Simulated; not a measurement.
## Band-structure calculation of Al₄Ni₃Pd

System: Al₄Ni₃Pd (P4/mmm, 8 atoms in the cell).
Method: DFT PBE, scalar-relativistic, plane waves, PAW, no spin polarisation.

The structure was made by a generator, so it may or may not be a known phase.

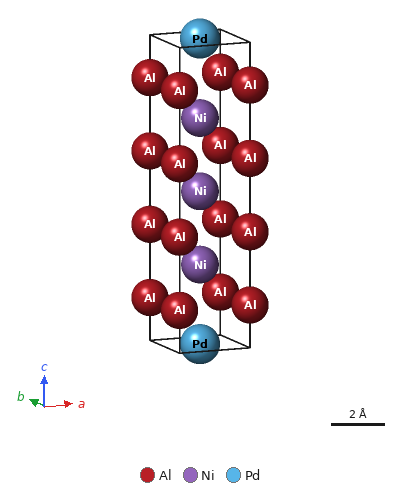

**Figure 1.** The structure as given in the input (spheres-only view of the cell of the calculation, seen slightly off an axis).

**Input**
```yaml
crystal:
  lattice:
    - [2.9256598789, 0.0, 0.0]
    - [0.0, 2.9256598789, 0.0]
    - [0.0, 0.0, 11.8974586944]
  atoms:
    - { symbol: Al, position: [0.0, 0.0, 0.8597679516] }
    - { symbol: Al, position: [0.0, 0.0, 0.1402320484] }
    - { symbol: Al, position: [0.0, 0.0, 0.3799036233] }
    - { symbol: Al, position: [0.0, 0.0, 0.6200963767] }
    - { symbol: Ni, position: [0.5, 0.5, 0.2602572351] }
    - { symbol: Ni, position: [0.5, 0.5, 0.5] }
    - { symbol: Ni, position: [0.5, 0.5, 0.7397427649] }
    - { symbol: Pd, position: [0.5, 0.5, 0.0] }
basis:
  ecutwfc: 420
kpoints:
  mp_grid: { grid: [12, 12, 4] }
  band_path:
    path:
      - [[0.0, 0.0, 0.0], [0.0, 0.5, 0.0], [0.5, 0.5, 0.0], [0.0, 0.0, 0.0], [0.0, 0.0, 0.5], [0.0, 0.5, 0.5], [0.5, 0.5, 0.5], [0.0, 0.0, 0.5]]
      - [[0.0, 0.5, 0.0], [0.0, 0.5, 0.5]]
      - [[0.5, 0.5, 0.0], [0.5, 0.5, 0.5]]
    npoints: 14
hamiltonian:
  xc: pbe
scf:
  occupations: { method: gaussian, width: 0.1 }
  n_extra_bands: 20
output:
  forces: true
  stress: true
  eigenvalues: true
  populations: true
  dos: { projected: true, de: 0.02, nscf_kmesh: { grid: [15, 15, 5] } }
  bader: true
  write_density: true
  write_potential: true
  elf: true
  volumetric_format: npy
```

Launch command:
```bash
dft run input.yaml --threads 1 --pin off --max-ram 2560MiB --backend cpu --events-out ev --progress --plain --runs-dir out
```

**Output**
```
scf.n_extra_bands = 20 over 42 filled bands (N_el = 84.0): the run solves 62 bands
Engine: dft, x86_64-unknown-linux-gnu
Pseudopotentials: kind: paw
Pseudopotential: Al, paw, valence charge 3, recommended cutoff 420 eV (normal), Al.paw
Pseudopotential: Ni, paw, valence charge 18, recommended cutoff 420 eV (normal), Ni.paw
Pseudopotential: Pd, paw, valence charge 18, recommended cutoff 420 eV (normal), Pd.paw
Functional definition: PBE
  parameter kappa = 0.804
  parameter beta = 0.06672455060314922
  exchange = pbe_x(kappa = kappa, mu = beta*pi^2/3)
  correlation = pbe_c(beta = beta)
Crystal: 8 atoms, lattice volume = 101.836 Å³
Basis set: ecut = 420 eV, 1971 PW (Γ), exchange–correlation on 40×40×160 points (8 copies of the dense FFT grid, shifted against one another)
Bands: 62, of which v1, the nominal top of the filled ones, is band 42 counted from 1 (41 counted from 0)
Symmetry: 16 space group operations
Space group: P4/mmm (ITA 123), of the structure as read, at distance tolerance 4.7e-5 Å
k-points: 84 of 576
Non-local potential: Al, projectors of the file, l = 0: 2, l = 1: 2, l = 2: 1
Non-local potential: Ni, projectors of the file, l = 0: 3, l = 1: 2, l = 2: 3, l = 3: 1
Non-local potential: Pd, projectors of the file, l = 0: 2, l = 1: 2, l = 2: 2, l = 3: 1
PAW form: soft (Blöchl's): semilocal exchange-correlation on the pseudo side does not see the compensation charge
PAW one-centre angular grid: Al, 110 points (default); XC on 64 Gauss nodes
PAW one-centre angular grid: Ni, 590 points (default); XC on 64 Gauss nodes
PAW one-centre angular grid: Pd, 590 points (default); XC on 64 Gauss nodes
Initial density: superposition of atomic densities (neutral atoms: chi_scale 0, normalization atom), corrected by the library's trained network
Initial wavefunctions: pseudopotential atomic-orbital guess
Functional: x = pbe(κ = 0.804, μ = 0.2195149727645171), c = pbe(β = 0.06672455060314922)
SCF iter   1: F=—  HF=-26647.621830 eV  |F-HF|=—  |Δ(HF+E_count)|=         —  Δρ=2.18e-3  dr2=2.53e-2  ethr=1.77e-3  ⟨swp⟩=5.5  Hψ=21363  notcnv=0  defer=513
preconditioner: auto → Kerker (q_TF=auto, 2.642 Å⁻¹)  [metal: Δε(μ)=0.015 eV  Ē_g=10.140 eV  σ=0.100 eV  W_gap=0.08  n_scr=30 (ndim 8)  ℏωp=26.5 eV  f_vac=0.000  D(μ)=3.48/eV (n_scr^D=28)]
SCF iter   2: F=—  HF=-26647.620963 eV  |F-HF|=—  |Δ(HF+E_count)|=   8.67e-4  Δρ=1.04e-3  dr2=1.42e-2  ethr=3.02e-5  ⟨swp⟩=1.7  Hψ=6257  notcnv=0  defer=588
SCF iter   3: F=—  HF=-26647.620454 eV  |F-HF|=—  |Δ(HF+E_count)|=   5.09e-4  Δρ=1.41e-3  dr2=4.73e-3  ethr=1.69e-5  ⟨swp⟩=1.0  Hψ=4109  notcnv=0  defer=588
SCF iter   4: F=—  HF=-26647.620089 eV  |F-HF|=—  |Δ(HF+E_count)|=   3.65e-4  Δρ=5.35e-4  dr2=2.45e-4  ethr=5.63e-6  ⟨swp⟩=1.0  Hψ=4112  notcnv=0  defer=588
SCF iter   5: F=—  HF=-26647.620094 eV  |F-HF|=—  |Δ(HF+E_count)|=   5.33e-6  Δρ=9.15e-5  dr2=1.90e-5  ethr=2.92e-7  ⟨swp⟩=2.3  Hψ=7160  notcnv=0  defer=588
SCF iter   6: F=—  HF=-26647.620139 eV  |F-HF|=—  |Δ(HF+E_count)|=   4.41e-5  Δρ=1.93e-5  dr2=3.36e-7  ethr=2.27e-8  ⟨swp⟩=1.2  Hψ=4206  notcnv=0  defer=588
SCF iter   7: F=-26647.620139 eV  HF=-26647.620139 eV  |F-HF|=2.72e-8  |Δ(HF+E_count)|=   2.09e-8  Δρ=6.81e-6  dr2=4.20e-8  ethr=1.19e-10  ⟨swp⟩=15.4  Hψ=40093  notcnv=0
SCF 1 converged in 7 iterations: F = -26647.620139 eV  dr2 = 4.20e-8
  greatest PAW one-centre occupation: 1.001 electrons in one spin orbital (limit 2), on the Ni atom at site 6 (counted from 0), in its partial waves of l = 1
NSCF: frozen V_eff on 129 k-points
NSCF: frozen V_eff on 108 k-points
SCF converged after 7 iterations
Free energy (F): -26647.620139 eV
Harris-Foulkes:  -26647.620139 eV  (|F-HF|=2.72e-8)
Internal energy: -26647.603066 eV  (E = F + TS)
E sigma→0 (E₀):  -26647.611602 eV
Entropy (-TS):   -0.017072 eV (-2.134 meV/atom)
Fermi energy:    14.200104 eV
--- Per-component energies (eV) ---
  E_band       = -1223.913198
  E_kinetic    = 1470.827003
  E_local      = -16012.256986  (includes V_loc(G=0)·N_el)
  E_nonlocal   = 2169.412046
  E_hartree    = 6875.560527
  E_xc         = -588.138106
  E_vxc        = -663.742896  (∫ρ·V_xc dr)
  E_paw        = -10519.084910  (= ΣΔE_a)
  E_vpaw       = -1939.287029  (= ΣTr[D̂ρ^β])
  E_aug_tail   = 0.001704  (compensation charges beyond the density's cutoff)
  E_ewald      = -10043.924346
  E_smearing   = -0.017072  (= −TS)
  E_closure    = -0.000000  (closes the sum)
  Σ components = -26647.620139   (vs F -26647.620139, Δ=0.00e0)
--- Forces (eV/Å), atoms counted from 1 ---
  atom   1  Al     0.00000000     0.00000000    -0.00339931
  atom   2  Al     0.00000000     0.00000000     0.00339931
  atom   3  Al    -0.00000000     0.00000000    -0.00319054
  atom   4  Al    -0.00000000     0.00000000     0.00319054
  atom   5  Ni     0.00000000     0.00000000    -0.00118980
  atom   6  Ni     0.00000000    -0.00000000     0.00000000
  atom   7  Ni     0.00000000     0.00000000     0.00118980
  atom   8  Pd     0.00000000     0.00000000     0.00000000
  max |Σ_I F_I| component: 4.07e-20 eV/Å
--- Stress (GPa, compression-positive) ---
        0.029421       0.000000       0.000000
        0.000000       0.029421       0.000000
        0.000000       0.000000       0.031993
  P = ⅓ Tr σ = 0.0303 GPa (0.303 kbar)
--- Band table (eV; the first three rows and the last of 84) ---
  k-point 0: bands = ["-89.0812", "-89.0812", "-89.0687", "-70.9621", "-49.4912", "-49.4903", "-49.4903", "-49.4903", "-49.4903", "-49.4825", "-49.4731", "-49.4715", "-49.4715", "-36.7375", "-36.6349", "-36.6349", "3.2767", "4.2606", "4.5411", "7.2901", "7.3974", "9.1884", "9.4295", "10.6130", "10.9529", "10.9872", "10.9872", "11.1147", "11.2694", "11.4721", "11.8632", "12.0869", "12.0869", "12.3020", "12.3020", "12.6227", "12.6227", "12.6659", "12.6917", "12.7399", "13.3647", "14.6053", "14.9974", "19.0801", "19.4303", "19.4303", "20.6840", "20.6840", "21.1193", "21.1193", "21.6394", "22.1455", "22.2316", "22.2993", "22.5270", "24.0783", "24.0783", "24.7127", "24.7127", "24.8082", "25.9604", "26.9991"]
  k-point 1: bands = ["-89.0812", "-89.0812", "-89.0687", "-70.9621", "-49.4912", "-49.4903", "-49.4903", "-49.4903", "-49.4903", "-49.4825", "-49.4731", "-49.4715", "-49.4715", "-36.7375", "-36.6349", "-36.6349", "3.3376", "3.9239", "5.0035", "6.5000", "8.1695", "9.1884", "9.3698", "10.4422", "10.9876", "10.9876", "11.0005", "11.1110", "11.2763", "11.4689", "11.8632", "12.0712", "12.0712", "12.3307", "12.3307", "12.6089", "12.6089", "12.6656", "12.6922", "12.7398", "13.3906", "14.0620", "15.8407", "18.4900", "19.5126", "19.5126", "20.2979", "20.2979", "21.6298", "21.6298", "21.6394", "22.1535", "22.2820", "22.5376", "22.7184", "23.3611", "23.3611", "24.6284", "25.5218", "25.5218", "26.0756", "27.1245"]
  k-point 2: bands = ["-89.0812", "-89.0812", "-89.0687", "-70.9621", "-49.4912", "-49.4903", "-49.4903", "-49.4903", "-49.4903", "-49.4825", "-49.4731", "-49.4715", "-49.4715", "-36.7375", "-36.6349", "-36.6349", "3.4510", "3.6835", "5.5876", "5.8191", "8.6679", "9.1885", "9.2172", "10.2767", "10.9879", "10.9879", "11.0288", "11.1075", "11.2832", "11.4655", "11.8632", "12.0579", "12.0579", "12.3594", "12.3594", "12.5929", "12.5929", "12.6652", "12.6927", "12.7396", "13.4378", "13.7867", "16.6674", "17.6881", "19.6570", "19.6570", "20.0021", "20.0021", "21.6394", "22.1636", "22.2364", "22.2364", "22.2634", "22.5473", "22.6619", "22.6619", "23.2352", "24.3695", "26.1966", "26.5941", "26.5941", "26.7310"]
  k-point 83: bands = ["-89.0790", "-89.0790", "-89.0665", "-70.9462", "-49.5074", "-49.5074", "-49.5073", "-49.5073", "-49.4885", "-49.4885", "-49.4878", "-49.4794", "-49.4702", "-36.7387", "-36.7387", "-36.7154", "7.7964", "8.9340", "8.9340", "9.0223", "9.5363", "9.9438", "10.2864", "10.2864", "10.3623", "10.7506", "10.7506", "11.1191", "11.1191", "11.1416", "12.3752", "12.3752", "12.4437", "12.7667", "12.8546", "12.9344", "12.9344", "13.1768", "13.1829", "13.2087", "15.1040", "15.1040", "15.5043", "15.5497", "15.5497", "15.7640", "16.0024", "16.2512", "16.6174", "16.6892", "16.7884", "17.6074", "18.9131", "19.9626", "19.9626", "20.1027", "20.1027", "20.3400", "22.8379", "23.1153", "23.1921", "24.5122"]
--- Löwdin populations: 8 sites ---
  site symbol       q [e]
     0     Al      3.3897
     1     Al      3.3897
     2     Al      3.2996
     3     Al      3.2996
     4     Ni     17.5197
     5     Ni     17.5193
     6     Ni     17.5197
     7     Pd     17.3660
  spilling = 0.008294 (of n_electrons = 84.000000)
--- Bader charges: 8 sites ---
  site symbol  charge [e]  shift [e]
     0     Al      1.6422     0.0003
     1     Al      1.6422     0.0003
     2     Al      1.6449     0.0002
     3     Al      1.6449     0.0002
     4     Ni     -1.6761     0.0001
     5     Ni     -1.6298     0.0002
     6     Ni     -1.6761     0.0001
     7     Pd     -1.5921     0.0006
  estimated error of the sums over rays = 5.3e-4 e
```

**File bader_charges.tsv**
```
# site	symbol	x_ang	y_ang	z_ang	partial_charge_e	electrons	volume_ang3	relative_density_drop	shared_charge_e	partial_wave_shift_e
# quadrature_error_electrons = 5.3e-4
0	Al	0.0000	0.0000	10.2291	1.64217	11.35783	7.08	-	1.64217	0.00030
1	Al	0.0000	0.0000	1.6684	1.64219	11.35781	7.08	-	1.64219	0.00030
2	Al	0.0000	0.0000	4.5199	1.64486	11.35514	6.85	-	1.64486	0.00016
3	Al	0.0000	0.0000	7.3776	1.64486	11.35514	6.85	-	1.64486	0.00016
4	Ni	1.4628	1.4628	3.0964	-1.67609	29.67609	17.76	-	-1.67609	0.00010
5	Ni	1.4628	1.4628	5.9487	-1.62983	29.62983	17.53	-	-1.62983	0.00015
6	Ni	1.4628	1.4628	8.8011	-1.67607	29.67607	17.76	-	-1.67607	0.00010
7	Pd	1.4628	1.4628	0.0000	-1.59209	47.59209	20.92	-	-1.59209	0.00056
```

**File populations.tsv**
```
# site	symbol	l	j	q
# orbitals = lowdin
# n_electrons = 84.000000
# spilling = 0.008294
0	Al	0_3S	-	0.907695
0	Al	1_3P	-	2.481991
1	Al	0_3S	-	0.907695
1	Al	1_3P	-	2.481991
2	Al	0_3S	-	0.907660
2	Al	1_3P	-	2.391959
3	Al	0_3S	-	0.907660
3	Al	1_3P	-	2.391959
4	Ni	0_3S	-	1.982056
4	Ni	0_4S	-	0.524058
4	Ni	1_3P	-	5.992967
4	Ni	2_3D	-	9.020603
5	Ni	0_3S	-	1.981783
5	Ni	0_4S	-	0.525421
5	Ni	1_3P	-	5.993019
5	Ni	2_3D	-	9.019075
6	Ni	0_3S	-	1.982056
6	Ni	0_4S	-	0.524058
6	Ni	1_3P	-	5.992967
6	Ni	2_3D	-	9.020603
7	Pd	0_4S	-	1.990224
7	Pd	1_4P	-	5.988482
7	Pd	2_4D	-	9.387309
```

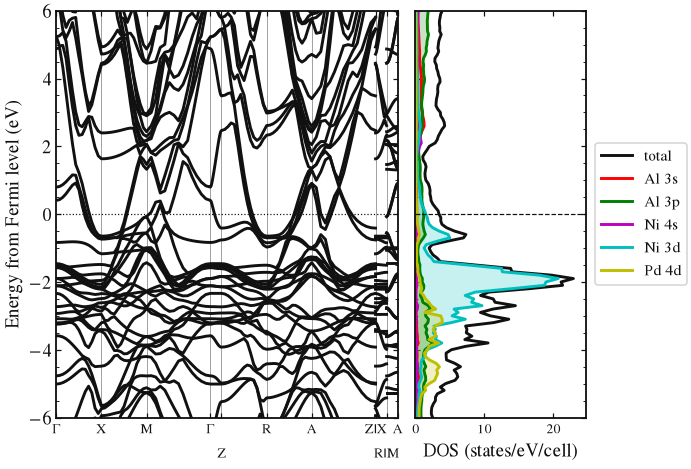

**Figure 2.** Band structure along Γ–X–M–Γ–Z–R–A–Z|X–R|M–A and density of states (projected on Löwdin-orthogonalised atomic shells), with energies from the Fermi level. Bands cross the Fermi level: a metal at this level of theory.

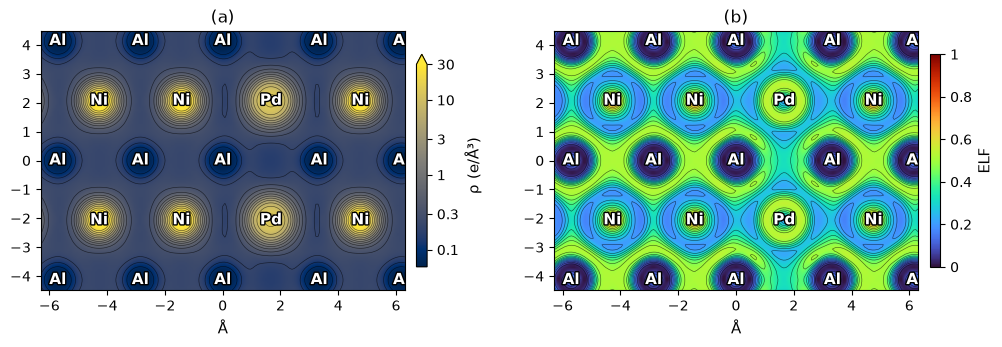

**Figure 3.** (a) valence pseudo-density; (b) ELF on the (110) plane of the conventional cell. The section cuts through Al, Ni and Pd sites. Al–Ni (2.51 Å): the density is about 0.29 e/Å³ at the midpoint; the ELF is about 0.40 at the midpoint; no shared electron pair. Al–Pd (2.66 Å): the density is about 0.3 e/Å³ at the midpoint; the ELF is about 0.35 at the midpoint; no localised pair between them. Al–Al (2.85 Å): the density is about 0.22 e/Å³ at the midpoint; the ELF is about 0.50 at the midpoint (no localised pair between them). Ni–Ni (2.85 Å): ρ is about 0.23 e/Å³ halfway; the ELF is about 0.30 at the midpoint (no localised pair between them). Away from the nuclei the density in this plane falls to 0.16 e/Å³ at its lowest. The strong features right at Ni and Pd lie inside the PAW spheres (semicore, d or f shells) and say nothing about bonding. The fields are those of the smooth PAW valence density.

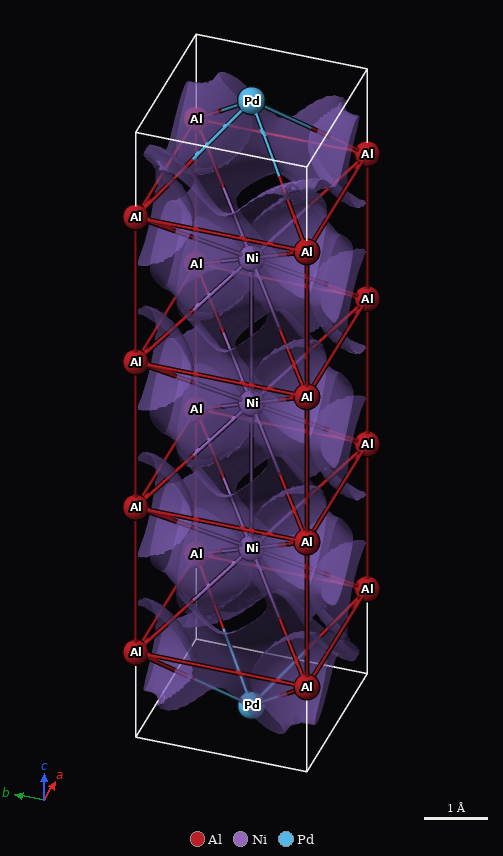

**Figure 4.** Isosurface of the ELF at 0.45 (purple), seen at an oblique angle. Only the valence region is drawn (cores and ρ < 0.01 e/Å³ removed). Sticks mark near contacts. The outline is the cell set on symmetry axes. Profiles from the grid: Al–Ni (2.51 Å): the ELF is about 0.40 at the midpoint; no shared electron pair. Al–Pd (2.66 Å): the ELF is about 0.35 at the midpoint; no shared electron pair.

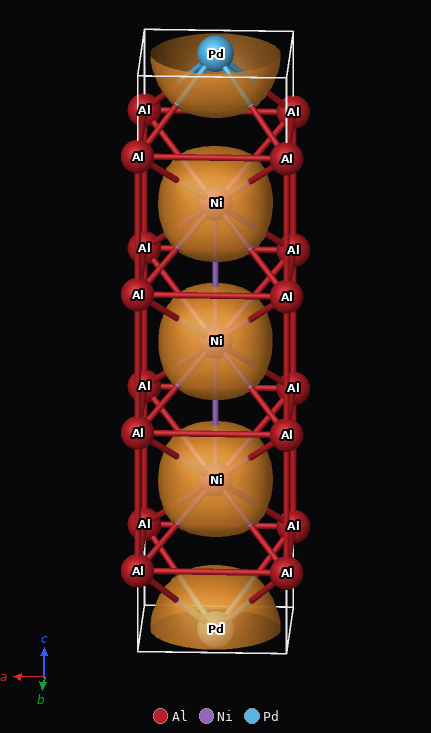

**Figure 5.** Isosurface of the valence electron density at 0.3 e/Å³ (orange), seen at an oblique angle. Sticks mark near contacts. The outline is the cell set on symmetry axes. At this value the density breaks into separate islands; it holds about 80 % of the electrons treated as valence (semicore included). It is pinched off along the Al–Ni (2.51 Å), Al–Pd (2.66 Å), Al–Al (2.85 Å) and Ni–Ni (2.85 Å) contacts. On the grid the lowest density along these lines, outside the cores, is 0.24 e/Å³ (Al–Ni, 2.51 Å), 0.22 e/Å³ (Al–Pd, 2.66 Å), 0.22 e/Å³ (Al–Al, 2.85 Å) and 0.23 e/Å³ (Ni–Ni, 2.85 Å).

**Results in brief**

```json
{"quantity": "outcome", "value": "converged"}
{"quantity": "space group (tolerance 0.01 Å)", "value": "P4/mmm (123)"}
{"quantity": "electrons treated", "value": "84"}
{"quantity": "free energy", "value": "−26647.6201 eV"}
{"quantity": "Fermi energy", "value": "14.200 eV"}
{"quantity": "gap on the k-point mesh", "value": "none (metallic)"}
{"quantity": "pressure", "value": "0.03 GPa"}
{"quantity": "largest force (length of the vector)", "value": "0.003 eV/Å"}
{"quantity": "hardware", "value": "1 thread of Intel Xeon (Sapphire Rapids), 32 GiB of memory available, shared host"}
{"quantity": "wall time", "value": "1.9 min"}
{"quantity": "peak memory", "value": "0.82 GiB"}
```

**Notes**

The run has no spin polarisation, so a magnetic state may lie lower.
